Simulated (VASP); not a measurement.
# Neighbours in TiFe, shell by shell

TiFe in the cubic space group Pm3̄m, with a = 2.912 Å. Cell and atoms were relaxed with PBEsol in VASP.

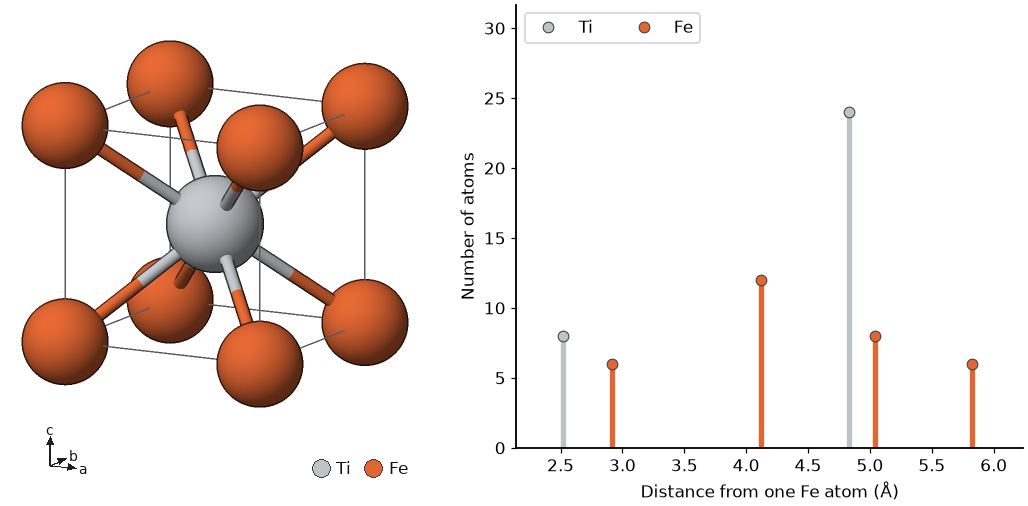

Counting outward from one Fe, the atoms come in shells: 8 Ti at 2.52 Å, 6 Fe at 2.91 Å, 12 Fe at 4.12 Å and 24 Ti at 4.83 Å. These are the distances at which a pair distribution function of the crystal peaks. The nearest other Fe atoms lie 2.91 Å away, 1.15 times as far as the first shell.

| distance (Å) | element | atoms |
| --- | --- | --- |
| 2.522 | Ti | 8 |
| 2.912 | Fe | 6 |
| 4.118 | Fe | 12 |
| 4.829 | Ti | 24 |
| 5.044 | Fe | 8 |
| 5.824 | Fe | 6 |

Run time: 25 s on 2 MPI ranks of Intel Xeon 6975P-C (Granite Rapids), shared host (VASP, cell relaxation, PBEsol, spin-polarised, TiFe, 2 atoms, k-mesh 10×10×10, cutoff 450 eV).
